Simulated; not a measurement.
CH$_{2}$F$_{2}$: geometry relaxation

CH$_{2}$F$_{2}$, computed with RKS PBE0-D4/def2-TZVP.

Figures and captions count atoms from 1; the log counts them from 0 in places.

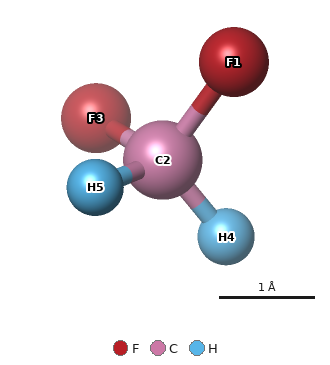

The starting structure (ball-and-stick view, seen at a tilt; atoms are numbered from 1 in the order of the input). Bond lengths as drawn: C–F 1.36 Å and C–H 1.09 Å.

### Key numbers

| quantity | value |
| --- | --- |
| outcome | converged |
| total energy | −6499.5892 eV |
| mean-field energy | −6499.5596 eV |
| dispersion energy | −0.0296 eV |
| SCF solution under orbital rotations | stable |
| largest force (length of the vector) at the end | 0.004 eV/Å |
| dipole moment | 1.86 D |
| hardware | 4 threads of Arm Neoverse V1, 23 GiB of memory available, shared host |
| wall time | 2.8 s (CPU time 9.7 s) |
| peak memory | 0.46 GiB |

### Input
```yaml
crystal:
  periodic: [false, false, false]
  atoms:
    - {symbol: F, position_ang: [-0.130021, 1.256162, 1.954141]}
    - {symbol: C, position_ang: [0.109553, -0.038086, 1.622182]}
    - {symbol: F, position_ang: [-0.974350, -0.772884, 1.979620]}
    - {symbol: H, position_ang: [0.244667, -0.107472, 0.539130]}
    - {symbol: H, position_ang: [0.968238, -0.388199, 2.202701]}
basis:
  gaussian: {orbitals: def2-TZVP}
hamiltonian: {xc: pbe0, dispersion: d4}
relax: {f_tol: 0.005, max_steps: 200}
```

Run as:
```bash
dft run in.yaml --threads 4 --pin off --events-out ev --progress --plain --max-ram 9574MiB
```

### The program's output
```
Functional definition: PBE0
  name "PBE0"
  cite "Adamo & Barone, J. Chem. Phys. 110, 6158 (1999) doi:10.1063/1.478522"
  cite "Perdew, Burke & Ernzerhof, Phys. Rev. Lett. 77, 3865 (1996) doi:10.1103/PhysRevLett.77.3865"
  parent pbe
  parameter a = 0.25
  parameter kappa = 0.804
  parameter beta = 0.06672455060314922
  exchange = (1 - a)*pbe_x(kappa = kappa, mu = beta*pi^2/3) + a*exact_x
  correlation = pbe_c(beta = beta)
580 factors; their error is unknown
mean field evaluation 1: about -6498.4040 eV, gradient 2.8e1 eV
mean field evaluation 2: about -6498.2207 eV, gradient 3.2e1 eV
mean field evaluation 4: about -6499.5373 eV, gradient 1.2e0 eV
mean field evaluation 8: about -6499.5568 eV, gradient 3.2e-1 eV
mean field evaluation 16: about -6499.5569 eV, gradient 6.7e-6 eV
mean field -6499.55686457 eV, -238.8543092151 hartree, gradient 6.7e-6 eV, S^2 0.000000; 0 other end points of the search recorded, 0 dependent functions left out
the calculation of the forces begins
reference -6499.55688080 eV, -238.8543098114 hartree; 13, 13 occupied and 92, 92 virtual orbitals, 580 factors
relax step   1: F+E_penalty+E_count = -6499.58648297 eV  Δ(F+E_penalty+E_count) = +0.000e0 eV  max|allowed force component| = 3.004e-1 eV/Å  Δτ_max = 0.0000 Å  (24 SCF iters, accepted)
these checks for a lower state are left out or cut short: starts, cluster_reference, orbital_swaps, neighbouring_geometries, increment
580 factors; their error is unknown
mean field -6499.55912629 eV, -238.8543923317 hartree, gradient 1.8e-5 eV, S^2 0.000000; 0 other end points of the search recorded, 0 dependent functions left out
the calculation of the forces begins
reference -6499.55914254 eV, -238.8543929290 hartree; 13, 13 occupied and 92, 92 virtual orbitals, 580 factors
relax step   2: F+E_penalty+E_count = -6499.58874708 eV  Δ(F+E_penalty+E_count) = -2.264e-3 eV  max|allowed force component| = 1.435e-1 eV/Å  Δτ_max = 0.0056 Å  (28 SCF iters, accepted)
these checks for a lower state are left out or cut short: starts, cluster_reference, orbital_swaps, neighbouring_geometries, increment
580 factors; their error is unknown
mean field -6499.55943819 eV, -238.8544037937 hartree, gradient 1.8e-5 eV, S^2 0.000000; 0 other end points of the search recorded, 0 dependent functions left out
the calculation of the forces begins
reference -6499.55945447 eV, -238.8544043923 hartree; 13, 13 occupied and 92, 92 virtual orbitals, 580 factors
relax step   3: F+E_penalty+E_count = -6499.58906533 eV  Δ(F+E_penalty+E_count) = -3.183e-4 eV  max|allowed force component| = 4.757e-2 eV/Å  Δτ_max = 0.0031 Å  (28 SCF iters, accepted)
these checks for a lower state are left out or cut short: starts, cluster_reference, orbital_swaps, neighbouring_geometries, increment
580 factors; their error is unknown
mean field evaluation 32: about -6499.5424 eV, gradient 2.2e-4 eV
mean field -6499.55954874 eV, -238.8544078566 hartree, gradient 1.8e-5 eV, S^2 0.000000; 0 other end points of the search recorded, 0 dependent functions left out
the calculation of the forces begins
reference -6499.55956503 eV, -238.8544084553 hartree; 13, 13 occupied and 92, 92 virtual orbitals, 580 factors
relax step   4: F+E_penalty+E_count = -6499.58917503 eV  Δ(F+E_penalty+E_count) = -1.097e-4 eV  max|allowed force component| = 3.177e-3 eV/Å  Δτ_max = 0.0016 Å  (29 SCF iters, accepted)
```

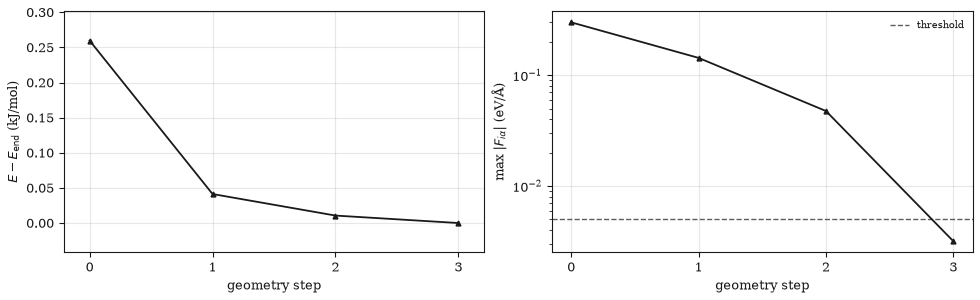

Progress of the relaxation, step by step (the first geometry is step 0 here and step 1 in the log). Over 3 geometry steps the energy falls by 0.26 kJ/mol. Largest force component: 0.3 eV/Å at the start, 0.0032 eV/Å at the end. The largest moves after the best rigid fit, 0.008 Å, are those of C2 and H4. Largest moves by element: C 0.008 Å, H 0.007 Å, F 0.004 Å. Among the contacts that change: C2–F3 1.357 → 1.351 Å. (Atoms are counted from 1 in the order of the input.)

```
580 factors; their error is unknown
mean field -6499.55954874 eV, -238.8544078566 hartree, gradient 1.8e-5 eV, S^2 0.000000; 1 other end points of the search recorded, 0 dependent functions left out
the calculation of the forces begins
reference -6499.55956503 eV, -238.8544084553 hartree; 13, 13 occupied and 92, 92 virtual orbitals, 580 factors
Total energy: -6499.58919132 eV, -238.8554972013 hartree
Atom 0 at    -0.130330     1.254771     1.951140 Å, force     0.002293    -0.001388    -0.001387 eV/Å
Atom 1 at     0.105272    -0.036146     1.628055 Å, force    -0.003177     0.001453     0.002265 eV/Å
Atom 2 at    -0.973614    -0.771711     1.976340 Å, force     0.002554    -0.000712    -0.001427 eV/Å
Atom 3 at     0.246366    -0.108306     0.546133 Å, force    -0.001975     0.000743    -0.002209 eV/Å
Atom 4 at     0.970393    -0.389086     2.196107 Å, force     0.000305    -0.000096     0.002758 eV/Å
Dipole moment:     0.322496    -0.136252    -0.164716 e Å
```

### Trajectory as extended XYZ (Å, eV, eV/Å), 4 frames, from step=1 to step=4
```
5
Properties=species:S:1:pos:R:3:forces:R:3 step=1 energy=-6499.58648
F    -0.1300    1.2562    1.9541    0.0607  -0.1860  -0.1164
C     0.1096   -0.0381    1.6222   -0.2639   0.1163   0.3004
F    -0.9744   -0.7729    1.9796    0.1734   0.0852  -0.1223
H     0.2447   -0.1075    0.5391    0.0128  -0.0074   0.0404
H     0.9682   -0.3882    2.2027    0.0171  -0.0080  -0.1021
5
Properties=species:S:1:pos:R:3:forces:R:3 step=2 energy=-6499.58875
F    -0.1299    1.2563    1.9513    0.0259  -0.1059  -0.0331
C     0.1073   -0.0370    1.6267   -0.1435   0.0624   0.0899
F    -0.9743   -0.7731    1.9766    0.0921   0.0550  -0.0357
H     0.2449   -0.1076    0.5447    0.0158  -0.0074  -0.0011
H     0.9701   -0.3890    2.1984    0.0097  -0.0040  -0.0200
5
Properties=species:S:1:pos:R:3:forces:R:3 step=3 energy=-6499.58907
F    -0.1314    1.2536    1.9514    0.0253   0.0148  -0.0099
C     0.1066   -0.0367    1.6273   -0.0476   0.0208   0.0306
F    -0.9735   -0.7702    1.9766    0.0068  -0.0288  -0.0097
H     0.2457   -0.1080    0.5450    0.0111  -0.0050   0.0031
H     0.9706   -0.3892    2.1974    0.0045  -0.0019  -0.0141
5
Properties=species:S:1:pos:R:3:forces:R:3 step=4 energy=-6499.58918
F    -0.1303    1.2548    1.9511    0.0023  -0.0014  -0.0014
C     0.1053   -0.0361    1.6281   -0.0032   0.0015   0.0023
F    -0.9736   -0.7717    1.9763    0.0026  -0.0007  -0.0014
H     0.2464   -0.1083    0.5461   -0.0020   0.0007  -0.0022
H     0.9704   -0.3891    2.1961    0.0003  -0.0001   0.0028
```

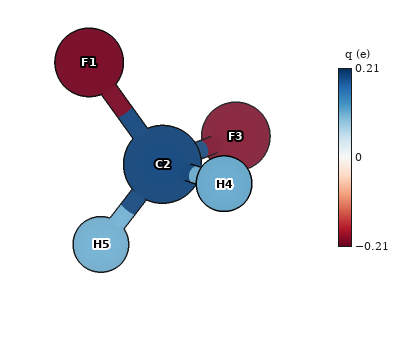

Mulliken charges, as the colour of each atom (ball-and-stick view, seen at an oblique angle; atoms are numbered from 1 in the order of the input; Mulliken charges depend strongly on the basis). By element: F −0.20, C +0.19 and H +0.10 e.
